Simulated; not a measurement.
# AlO+ (triplet): from Hartree-Fock to the top rungs, cc-pVDZ, part 2 of 2

Gaussian basis; cc-pVDZ, core rule «outside noble gas», up to 6 orbitals frozen.

## 8. CCSDT(Q) on UHF

in.yaml reads:

```yaml
crystal:
  periodic: [false, false, false]
  atoms:
    - {symbol: Al, position_ang: [0.000000, 0.000000, 0.000000]}
    - {symbol: O, position_ang: [0.000000, 0.000000, 1.732900]}
basis:
  gaussian: {orbitals: cc-pVDZ}
total_charge: 1
magnetization: {spin_polarized: true, initial_magnetization: 2}
correlation: {method: ccsdt_q, electrons: outside_noble_gas}
```

The run is started by

```sh
$ dft run in.yaml --threads 1 --pin off --events-out ev --progress --plain --max-ram 4096MiB --backend cpu
```

The program printed:

```text
Functional definition: HF
  name "HF"
  cite "Fock, Z. Phys. 61, 126 (1930) doi:10.1007/BF01340294"
  parent pbe
  exchange = exact_x
  correlation = 0
541 factors; integrals over basis functions are off by at most 1.9e-7 eV
mean field evaluation 1: about -8604.9259 eV, gradient 3.6e1 eV
mean field evaluation 2: about -8604.9895 eV, gradient 3.6e1 eV
mean field evaluation 4: about -8610.9802 eV, gradient 2.4e0 eV
mean field evaluation 8: about -8611.1149 eV, gradient 1.9e-1 eV
mean field evaluation 16: about -8604.9266 eV, gradient 3.6e1 eV
mean field evaluation 32: about -8611.1158 eV, gradient 6.2e-4 eV
mean field evaluation 64: about -8609.3962 eV, gradient 4.0e-4 eV
mean field evaluation 96: about -8609.1908 eV, gradient 1.1e-3 eV
mean field evaluation 128: about -8609.0361 eV, gradient 4.5e0 eV
mean field evaluation 160: about -8609.3711 eV, gradient 1.7e1 eV
mean field evaluation 192: about -8609.3642 eV, gradient 1.1e0 eV
mean field evaluation 224: about -8605.9058 eV, gradient 6.7e-1 eV
mean field evaluation 256: about -8604.2287 eV, gradient 1.5e1 eV
mean field evaluation 288: about -8609.6426 eV, gradient 3.8e0 eV
mean field evaluation 320: about -8605.9125 eV, gradient 7.7e-4 eV
mean field evaluation 352: about -8609.3961 eV, gradient 4.5e-2 eV
mean field evaluation 384: about -8606.4578 eV, gradient 6.7e0 eV
mean field evaluation 416: about -8604.4479 eV, gradient 5.9e-1 eV
mean field evaluation 448: about -8603.3707 eV, gradient 3.7e0 eV
mean field evaluation 480: about -8605.3528 eV, gradient 6.8e0 eV
mean field evaluation 512: about -8602.8872 eV, gradient 8.1e-4 eV
mean field evaluation 544: about -8609.1908 eV, gradient 1.9e-3 eV
mean field evaluation 576: about -8605.0422 eV, gradient 3.0e-2 eV
mean field evaluation 608: about -8605.1278 eV, gradient 2.7e0 eV
mean field evaluation 640: about -8606.3544 eV, gradient 2.2e0 eV
mean field -8611.11579106 eV, -316.4526684974 hartree, gradient 2.4e-6 eV, S^2 2.019396; 10 other end points of the search recorded, 0 dependent functions left out
determinant -8611.11579106 eV, -316.4526684974 hartree, with singles and doubles -8615.97656132 eV, -316.6312985100 hartree
determinant -8609.39619906 eV, -316.3894746572 hartree, with singles and doubles -8614.24038657 eV, -316.5674952644 hartree
determinant -8609.19075961 eV, -316.3819248965 hartree, with singles and doubles -8613.64280907 eV, -316.5455346964 hartree
6 core orbitals not correlated: weight in the atoms' cores, before any rotation towards them, 1.000 or more for the frozen orbitals, at most 0.000 for the correlated occupied ones
reference -8611.11579106 eV, -316.4526684974 hartree; 5, 3 occupied and 21, 23 virtual orbitals, 541 factors
second order -4.45306651 eV of doubles, -0.00000000 eV of singles
cycle   1  -4.63766592 eV  change   -1.8e-1 eV  update   8.2e-2
cycle   2  -4.82396920 eV  change   -1.9e-1 eV  update   4.5e-2
cycle   3  -5.01094384 eV  change   -1.9e-1 eV  update   2.9e-2
cycle   4  -5.01916443 eV  change   -8.2e-3 eV  update   1.2e-2
cycle   5  -5.00526926 eV  change    1.4e-2 eV  update   7.4e-3
cycle   6  -5.01210685 eV  change   -6.8e-3 eV  update   3.6e-3
cycle   7  -5.01675999 eV  change   -4.7e-3 eV  update   2.1e-3
cycle   8  -5.01657902 eV  change    1.8e-4 eV  update   1.1e-3
cycle   9  -5.01660279 eV  change   -2.4e-5 eV  update   6.1e-4
cycle  10  -5.01684805 eV  change   -2.5e-4 eV  update   3.7e-4
cycle  11  -5.01673545 eV  change    1.1e-4 eV  update   2.3e-4
cycle  12  -5.01694527 eV  change   -2.1e-4 eV  update   1.4e-4
cycle  13  -5.01700260 eV  change   -5.7e-5 eV  update   8.7e-5
cycle  14  -5.01698511 eV  change    1.7e-5 eV  update   3.4e-5
cycle  15  -5.01700310 eV  change   -1.8e-5 eV  update   1.7e-5
cycle  16  -5.01701175 eV  change   -8.7e-6 eV  update   9.1e-6
cycle  17  -5.01701740 eV  change   -5.6e-6 eV  update   5.4e-6
cycle  18  -5.01702391 eV  change   -6.5e-6 eV  update   3.5e-6
cycle  19  -5.01702611 eV  change   -2.2e-6 eV  update   1.9e-6
cycle  20  -5.01702620 eV  change   -9.0e-8 eV  update   1.1e-6
cycle  21  -5.01702655 eV  change   -3.5e-7 eV  update   6.8e-7
perturbative correction -0.01557188 eV, -0.0005722559 hartree
Total energy: -8616.14838948 eV, -316.6376130784 hartree
```

Wall time 4.9 s (1 thread of AMD EPYC 7R13, shared host).

From the report: ⟨S²⟩ of the determinant 2.019 (pure triplet: 2.00); correlation -5.0326 eV; T1 0.030; largest double amplitude 0.06.

## 9. CISDTQ

in.yaml reads:

```yaml
crystal:
  periodic: [false, false, false]
  atoms:
    - {symbol: Al, position_ang: [0.000000, 0.000000, 0.000000]}
    - {symbol: O, position_ang: [0.000000, 0.000000, 1.732900]}
basis:
  gaussian: {orbitals: cc-pVDZ}
total_charge: 1
magnetization: {spin_polarized: false, initial_magnetization: 2}
correlation: {active_space: {ras: {orbitals: [3, 2, 21], electrons: 8, max_holes: 4, max_particles: 4}, fixed_orbitals: true}}
```

The run is started by

```sh
$ dft run in.yaml --threads 2 --pin off --events-out ev --progress --plain --max-ram 24576MiB --backend cuda --devices 0, --max-vram 18GiB
```

The program printed:

```text
Functional definition: HF
  name "HF"
  cite "Fock, Z. Phys. 61, 126 (1930) doi:10.1007/BF01340294"
  parent pbe
  exchange = exact_x
  correlation = 0
309 factors; integrals over basis functions are off by at most 6.5e-4 eV
mean field evaluation 1: about -8605.0160 eV, gradient 4.7e1 eV
mean field evaluation 2: about -8605.0667 eV, gradient 4.6e1 eV
mean field evaluation 4: about -8610.3782 eV, gradient 9.8e0 eV
mean field evaluation 8: about -8610.9586 eV, gradient 4.0e-1 eV
mean field evaluation 16: about -8605.1434 eV, gradient 3.1e1 eV
mean field evaluation 32: about -8610.9592 eV, gradient 1.4e-3 eV
mean field evaluation 64: about -8605.0665 eV, gradient 4.6e1 eV
mean field evaluation 96: about -8610.8326 eV, gradient 4.2e0 eV
mean field -8610.95915357 eV, -316.4469121761 hartree, gradient 1.4e-6 eV, S^2 2.000000; 7 other end points of the search recorded, 0 dependent functions left out
reference -8610.95915357 eV, -316.4469121761 hartree; 11, 9 occupied and 21, 23 virtual orbitals, 309 factors
state -8616.13398114 eV, -316.6370835814 hartree
Total energy: -8616.13398114 eV, -316.6370835814 hartree
```

Wall time 12 s (1 × H100 (card shared with other runs) with 2 threads of AMD EPYC 7R13, shared host); peak host memory 0.78 GiB.

From the report: 1,835,816 determinants.

## 10. CCSDTQ on ROHF

in.yaml, as its differences from that of step 9:

```diff
@@ -9,2 +9,2 @@
 magnetization: {spin_polarized: false, initial_magnetization: 2}
-correlation: {active_space: {ras: {orbitals: [3, 2, 21], electrons: 8, max_holes: 4, max_particles: 4}, fixed_orbitals: true}}
+correlation: {method: ccsdtq, electrons: outside_noble_gas}
```

Same command.

The program printed:

```text
Functional definition: HF
  name "HF"
  cite "Fock, Z. Phys. 61, 126 (1930) doi:10.1007/BF01340294"
  parent pbe
  exchange = exact_x
  correlation = 0
541 factors; integrals over basis functions are off by at most 1.9e-7 eV
mean field evaluation 1: about -8605.0157 eV, gradient 4.7e1 eV
mean field evaluation 2: about -8605.0667 eV, gradient 4.6e1 eV
mean field evaluation 4: about -8610.3782 eV, gradient 9.8e0 eV
mean field evaluation 8: about -8610.9587 eV, gradient 4.0e-1 eV
mean field evaluation 16: about -8605.0164 eV, gradient 4.7e1 eV
mean field evaluation 32: about -8609.0382 eV, gradient 3.5e-7 eV
mean field evaluation 64: about -8609.0382 eV, gradient 3.6e-3 eV
mean field evaluation 96: about -8609.4434 eV, gradient 1.2e0 eV
mean field evaluation 128: about -8609.2287 eV, gradient 4.3e0 eV
mean field evaluation 160: about -8605.0665 eV, gradient 4.6e1 eV
mean field evaluation 192: about -8606.1241 eV, gradient 7.5e-4 eV
mean field evaluation 224: about -8610.9592 eV, gradient 4.2e-3 eV
mean field evaluation 256: about -8603.2719 eV, gradient 7.1e-3 eV
mean field evaluation 288: about -8602.5089 eV, gradient 1.3e0 eV
mean field evaluation 320: about -8610.9592 eV, gradient 1.6e-2 eV
mean field evaluation 352: about -8602.5048 eV, gradient 9.6e-4 eV
mean field evaluation 384: about -8600.4753 eV, gradient 2.1e0 eV
mean field evaluation 416: about -8604.6769 eV, gradient 2.0e1 eV
mean field evaluation 448: about -8610.9592 eV, gradient 2.9e-3 eV
mean field evaluation 480: about -8609.0381 eV, gradient 1.1e-1 eV
mean field -8610.95924267 eV, -316.4469154502 hartree, gradient 1.4e-6 eV, S^2 2.000000; 7 other end points of the search recorded, 0 dependent functions left out
mean field evaluation 512: about -8611.0734 eV, gradient 7.1e-1 eV
mean field evaluation 544: about -8609.3967 eV, gradient 8.5e-2 eV
mean field evaluation 576: about -8607.4059 eV, gradient 7.4e0 eV
determinant -8610.95924267 eV, -316.4469154502 hartree, with singles and doubles -8615.96623223 eV, -316.6309189229 hartree
determinant -8609.30060958 eV, -316.3859618084 hartree, with singles and doubles -8614.23795325 eV, -316.5674058416 hartree
determinant -8609.03822114 eV, -316.3763192112 hartree, with singles and doubles -8613.63995671 eV, -316.5454298742 hartree
6 core orbitals not correlated: weight in the atoms' cores, before any rotation towards them, 1.000 or more for the frozen orbitals, at most 0.000 for the correlated occupied ones
reference -8610.95924267 eV, -316.4469154502 hartree; 5, 3 occupied and 21, 23 virtual orbitals, 541 factors
second order -4.51946917 eV of doubles, -0.08489272 eV of singles
cycle   1  -4.76477029 eV  change   -1.6e-1 eV  update   8.8e-2
cycle   2  -4.96834591 eV  change   -2.0e-1 eV  update   5.2e-2
cycle   3  -5.16805924 eV  change   -2.0e-1 eV  update   3.4e-2
cycle   4  -5.18467197 eV  change   -1.7e-2 eV  update   1.9e-2
cycle   5  -5.16555397 eV  change    1.9e-2 eV  update   1.2e-2
cycle   6  -5.17829599 eV  change   -1.3e-2 eV  update   9.6e-3
cycle   7  -5.18610167 eV  change   -7.8e-3 eV  update   7.4e-3
cycle   8  -5.18413398 eV  change    2.0e-3 eV  update   4.4e-3
cycle   9  -5.18386709 eV  change    2.7e-4 eV  update   2.9e-3
cycle  10  -5.18501234 eV  change   -1.1e-3 eV  update   1.8e-3
cycle  11  -5.18442547 eV  change    5.9e-4 eV  update   8.1e-4
cycle  12  -5.18465615 eV  change   -2.3e-4 eV  update   5.5e-4
cycle  13  -5.18482655 eV  change   -1.7e-4 eV  update   4.9e-4
cycle  14  -5.18471455 eV  change    1.1e-4 eV  update   3.3e-4
cycle  15  -5.18468090 eV  change    3.4e-5 eV  update   2.0e-4
cycle  16  -5.18469219 eV  change   -1.1e-5 eV  update   1.4e-4
cycle  17  -5.18470597 eV  change   -1.4e-5 eV  update   4.1e-5
cycle  18  -5.18470604 eV  change   -7.2e-8 eV  update   3.8e-5
cycle  19  -5.18471181 eV  change   -5.8e-6 eV  update   1.0e-5
cycle  20  -5.18471336 eV  change   -1.5e-6 eV  update   1.2e-5
cycle  21  -5.18471101 eV  change    2.4e-6 eV  update   6.2e-6
cycle  22  -5.18470895 eV  change    2.1e-6 eV  update   4.6e-6
cycle  23  -5.18470781 eV  change    1.1e-6 eV  update   2.7e-6
cycle  24  -5.18470699 eV  change    8.2e-7 eV  update   9.6e-7
cycle  25  -5.18470667 eV  change    3.3e-7 eV  update   1.6e-6
cycle  26  -5.18470640 eV  change    2.7e-7 eV  update   6.2e-7
Total energy: -8616.14394906 eV, -316.6374498959 hartree
```

Run time: 23 s. Hardware: 1 × H100 (card shared with other runs) with 2 threads of AMD EPYC 7R13, shared host; peak host memory 0.81 GiB.

From the report: correlation -5.1847 eV; T1 0.041; largest double amplitude 0.06.

## 11. CCSDTQ on UHF

in.yaml, as its differences from that of step 10:

```diff
@@ -8,3 +8,3 @@
 total_charge: 1
-magnetization: {spin_polarized: false, initial_magnetization: 2}
+magnetization: {spin_polarized: true, initial_magnetization: 2}
 correlation: {method: ccsdtq, electrons: outside_noble_gas}
```

The command is unchanged.

The program printed:

```text
Functional definition: HF
  name "HF"
  cite "Fock, Z. Phys. 61, 126 (1930) doi:10.1007/BF01340294"
  parent pbe
  exchange = exact_x
  correlation = 0
541 factors; integrals over basis functions are off by at most 1.9e-7 eV
mean field evaluation 1: about -8604.9259 eV, gradient 3.6e1 eV
mean field evaluation 2: about -8604.9895 eV, gradient 3.6e1 eV
mean field evaluation 4: about -8610.9802 eV, gradient 2.4e0 eV
mean field evaluation 8: about -8611.1149 eV, gradient 1.9e-1 eV
mean field evaluation 16: about -8604.9266 eV, gradient 3.6e1 eV
mean field evaluation 32: about -8611.1158 eV, gradient 6.2e-4 eV
mean field evaluation 64: about -8609.3962 eV, gradient 4.0e-4 eV
mean field evaluation 96: about -8609.1908 eV, gradient 1.1e-3 eV
mean field evaluation 128: about -8609.0361 eV, gradient 4.5e0 eV
mean field evaluation 160: about -8609.3711 eV, gradient 1.7e1 eV
mean field evaluation 192: about -8609.3642 eV, gradient 1.1e0 eV
mean field evaluation 224: about -8605.9058 eV, gradient 6.7e-1 eV
mean field evaluation 256: about -8604.2287 eV, gradient 1.5e1 eV
mean field evaluation 288: about -8609.6426 eV, gradient 3.8e0 eV
mean field evaluation 320: about -8605.9125 eV, gradient 7.7e-4 eV
mean field evaluation 352: about -8609.3961 eV, gradient 4.5e-2 eV
mean field evaluation 384: about -8606.4578 eV, gradient 6.7e0 eV
mean field evaluation 416: about -8604.4479 eV, gradient 5.9e-1 eV
mean field evaluation 448: about -8603.5015 eV, gradient 8.3e-5 eV
mean field evaluation 480: about -8601.8509 eV, gradient 6.7e0 eV
mean field evaluation 512: about -8602.8872 eV, gradient 1.6e-3 eV
mean field evaluation 544: about -8609.1908 eV, gradient 1.9e-3 eV
mean field evaluation 576: about -8605.0420 eV, gradient 1.1e-1 eV
mean field evaluation 608: about -8604.1647 eV, gradient 1.7e1 eV
mean field evaluation 640: about -8606.3198 eV, gradient 3.5e0 eV
mean field -8611.11579106 eV, -316.4526684974 hartree, gradient 2.4e-6 eV, S^2 2.019396; 10 other end points of the search recorded, 0 dependent functions left out
determinant -8611.11579106 eV, -316.4526684974 hartree, with singles and doubles -8615.97656013 eV, -316.6312984660 hartree
determinant -8609.39619906 eV, -316.3894746572 hartree, with singles and doubles -8614.24038571 eV, -316.5674952329 hartree
determinant -8609.19075961 eV, -316.3819248965 hartree, with singles and doubles -8613.64280805 eV, -316.5455346590 hartree
6 core orbitals not correlated: weight in the atoms' cores, before any rotation towards them, 1.000 or more for the frozen orbitals, at most 0.000 for the correlated occupied ones
reference -8611.11579106 eV, -316.4526684974 hartree; 5, 3 occupied and 21, 23 virtual orbitals, 541 factors
second order -4.45306651 eV of doubles, -0.00000000 eV of singles
cycle   1  -4.63766682 eV  change   -1.8e-1 eV  update   8.2e-2
cycle   2  -4.83324794 eV  change   -2.0e-1 eV  update   4.7e-2
cycle   3  -5.01832073 eV  change   -1.9e-1 eV  update   3.0e-2
cycle   4  -5.02818179 eV  change   -9.9e-3 eV  update   1.5e-2
cycle   5  -5.01539923 eV  change    1.3e-2 eV  update   9.6e-3
cycle   6  -5.02407898 eV  change   -8.7e-3 eV  update   7.2e-3
cycle   7  -5.02996398 eV  change   -5.9e-3 eV  update   5.4e-3
cycle   8  -5.02868448 eV  change    1.3e-3 eV  update   3.8e-3
cycle   9  -5.02869276 eV  change   -8.3e-6 eV  update   2.7e-3
cycle  10  -5.02967713 eV  change   -9.8e-4 eV  update   2.0e-3
cycle  11  -5.02907831 eV  change    6.0e-4 eV  update   1.0e-3
cycle  12  -5.02938966 eV  change   -3.1e-4 eV  update   5.1e-4
cycle  13  -5.02955167 eV  change   -1.6e-4 eV  update   5.6e-4
cycle  14  -5.02945620 eV  change    9.5e-5 eV  update   3.0e-4
cycle  15  -5.02943686 eV  change    1.9e-5 eV  update   2.1e-4
cycle  16  -5.02946045 eV  change   -2.4e-5 eV  update   2.0e-4
cycle  17  -5.02947521 eV  change   -1.5e-5 eV  update   3.1e-5
cycle  18  -5.02947671 eV  change   -1.5e-6 eV  update   2.7e-5
cycle  19  -5.02948205 eV  change   -5.3e-6 eV  update   6.5e-6
cycle  20  -5.02948315 eV  change   -1.1e-6 eV  update   6.8e-6
cycle  21  -5.02948230 eV  change    8.5e-7 eV  update   4.4e-6
cycle  22  -5.02948124 eV  change    1.1e-6 eV  update   2.1e-6
cycle  23  -5.02948034 eV  change    8.9e-7 eV  update   1.7e-6
cycle  24  -5.02948011 eV  change    2.3e-7 eV  update   9.1e-7
Total energy: -8616.14527116 eV, -316.6374984822 hartree
```

Wall time 24 s (1 × H100 (card shared with other runs) with 2 threads of AMD EPYC 7R13, shared host); peak host memory 0.82 GiB.

From the report: ⟨S²⟩ of the determinant 2.019 (pure triplet: 2.00); correlation -5.0295 eV; T1 0.029; largest double amplitude 0.06.

## 12. Full CI

in.yaml, as its differences from that of step 11:

```diff
@@ -8,3 +8,3 @@
 total_charge: 1
-magnetization: {spin_polarized: true, initial_magnetization: 2}
-correlation: {method: ccsdtq, electrons: outside_noble_gas}
+magnetization: {spin_polarized: false, initial_magnetization: 2}
+correlation: {method: fci, electrons: outside_noble_gas}
```

Launched as before.

The program printed:

```text
Functional definition: HF
  name "HF"
  cite "Fock, Z. Phys. 61, 126 (1930) doi:10.1007/BF01340294"
  parent pbe
  exchange = exact_x
  correlation = 0
541 factors; integrals over basis functions are off by at most 1.9e-7 eV
mean field evaluation 1: about -8605.0157 eV, gradient 4.7e1 eV
mean field evaluation 2: about -8605.0667 eV, gradient 4.6e1 eV
mean field evaluation 4: about -8610.3782 eV, gradient 9.8e0 eV
mean field evaluation 8: about -8610.9587 eV, gradient 4.0e-1 eV
mean field evaluation 16: about -8605.1436 eV, gradient 3.1e1 eV
mean field evaluation 32: about -8610.9592 eV, gradient 1.4e-3 eV
mean field evaluation 64: about -8605.0665 eV, gradient 4.6e1 eV
mean field evaluation 96: about -8610.8322 eV, gradient 4.2e0 eV
mean field -8610.95924267 eV, -316.4469154502 hartree, gradient 1.4e-6 eV, S^2 2.000000; 7 other end points of the search recorded, 0 dependent functions left out
mean field evaluation 128: about -8609.1908 eV, gradient 1.1e-3 eV
mean field evaluation 160: about -8604.2287 eV, gradient 1.5e1 eV
determinant -8610.95924267 eV, -316.4469154502 hartree, with singles and doubles -8615.96601989 eV, -316.6309111194 hartree
determinant -8609.03822114 eV, -316.3763192112 hartree, with singles and doubles -8613.63922375 eV, -316.5454029384 hartree
6 core orbitals not correlated: weight in the atoms' cores, before any rotation towards them, 1.000 or more for the frozen orbitals, at most 0.000 for the correlated occupied ones
reference -8610.95924267 eV, -316.4469154502 hartree; 5, 3 occupied and 21, 23 virtual orbitals, 541 factors
state -8616.14322552 eV, -316.6374233063 hartree
Total energy: -8616.14322552 eV, -316.6374233063 hartree
```

It took 23 s on 1 × H100 (card shared with other runs) with 2 threads of AMD EPYC 7R13, shared host; peak host memory 0.78 GiB.

From the report: 55,874,896 determinants, symmetry B2.

## 13. How many determinants matter

Natural occupations of the FCI state about the gap (report; correlated orbitals 1 to 10): 1.979, 1.951, 1.940, 0.999, 0.990, 0.040, 0.032, 0.020, 0.010, 0.007. The count of effectively unpaired electrons, Σ n²(2 − n)², is 2.04; a single determinant of this spin has 2.

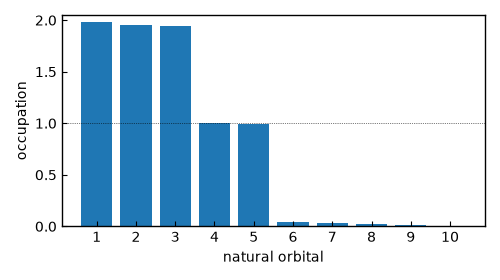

Natural occupations of the FCI state.

## 14. All levels against the top one

The yardstick is full CI for this spin, exact in this basis with these frozen cores. Rows without a time come out of other runs: HF, MP2 and CCSD of CCSD(T), CCSDT of CCSDT(Q). The times of RCCSD(T), UCCSD(T) include forces.

Differences are taken before rounding.

| method | energy from the lowest RHF (kcal/mol) | from FCI (kcal/mol) | time |
| --- | --- | --- | --- |
| RHF | 0.00 | +119.55 |  |
| UHF | -3.61 | +115.94 |  |
| RMP2 | -106.18 | +13.37 |  |
| UMP2 | -106.30 | +13.25 |  |
| CISD | -111.29 | +8.26 | 0.88 s |
| RCCSD | -115.57 | +3.97 |  |
| UCCSD | -115.76 | +3.78 |  |
| RCCSD(T) | -118.78 | +0.77 | 1.9 s |
| UCCSD(T) | -118.77 | +0.77 | 2 s |
| BCCD(T) | -118.69 | +0.86 | 1.7 s |
| RCCSDT | -119.27 | +0.27 |  |
| UCCSDT | -119.31 | +0.24 |  |
| CISDTQ | -119.33 | +0.21 | 12 s (GPU) |
| RCCSDT(Q) | -119.53 | +0.02 | 5.5 s |
| UCCSDT(Q) | -119.67 | -0.12 | 4.9 s |
| RCCSDTQ | -119.56 | -0.02 | 23 s (GPU) |
| UCCSDTQ | -119.59 | -0.05 | 24 s (GPU) |
| FCI | -119.55 | 0 | 23 s (GPU) |

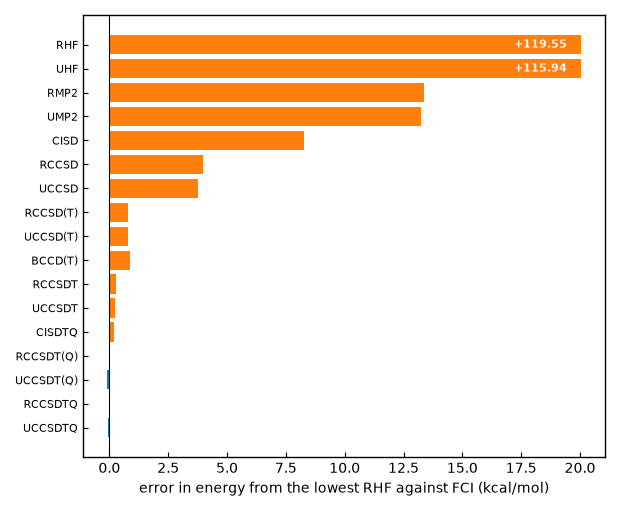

Deviations from FCI, method by method. Bars with a number in them are cut short.

Some runs used a GPU and others CPU threads alone; cost is compared among the CPU runs only.

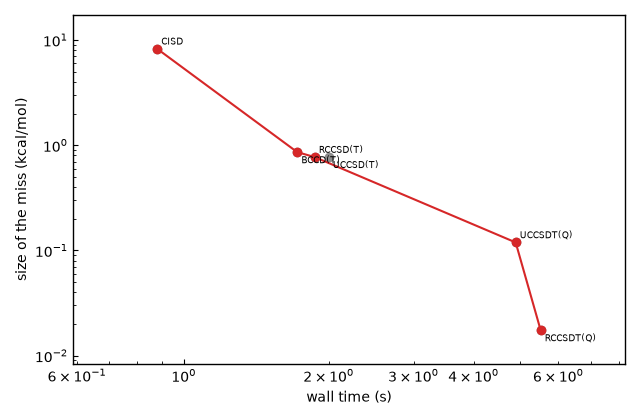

Miss against cost. Red marks the levels that no quicker level drawn beats. Times are from a shared host.

## 15. What came out

What follows sums up all 2 parts.

| quantity | value |
| --- | --- |
| FCI below the RHF energy | -5.1841 eV |
| RMP2 from FCI | +13.37 kcal/mol |
| UMP2 from FCI | +13.25 kcal/mol |
| RCCSD from FCI | +3.97 kcal/mol |
| RCCSD(T) from FCI | +0.77 kcal/mol |
| UCCSD(T) from FCI | +0.77 kcal/mol |
| RCCSDT(Q) from FCI | +0.02 kcal/mol |
| UCCSDT(Q) from FCI | -0.12 kcal/mol |
| levels within 1 kcal/mol (43 meV) | RCCSD(T), UCCSD(T), BCCD(T), RCCSDT, UCCSDT, CISDTQ, RCCSDT(Q), UCCSDT(Q), RCCSDTQ, UCCSDTQ |
| T1 diagnostic | 0.039 |
| effectively unpaired electrons | 2.04 |

In words: RCCSD(T) lands +0.77 kcal/mol from the yardstick (0.6 % of the correlation energy). UCCSDT(Q), UCCSDTQ fall below full CI: unrestricted runs freeze a spin-polarised core, another one than full CI's, and coupled cluster isn't variational. One determinant dominates. These misses are within one basis, not against nature; the frozen cores of restricted and unrestricted runs differ, which can shift their rows.

For cost: RCCSDT(Q) gets within 0.02 kcal/mol in 5.5 s; the quickest level in the cost chart, CISD, takes 0.88 s and misses by 8.26 kcal/mol.
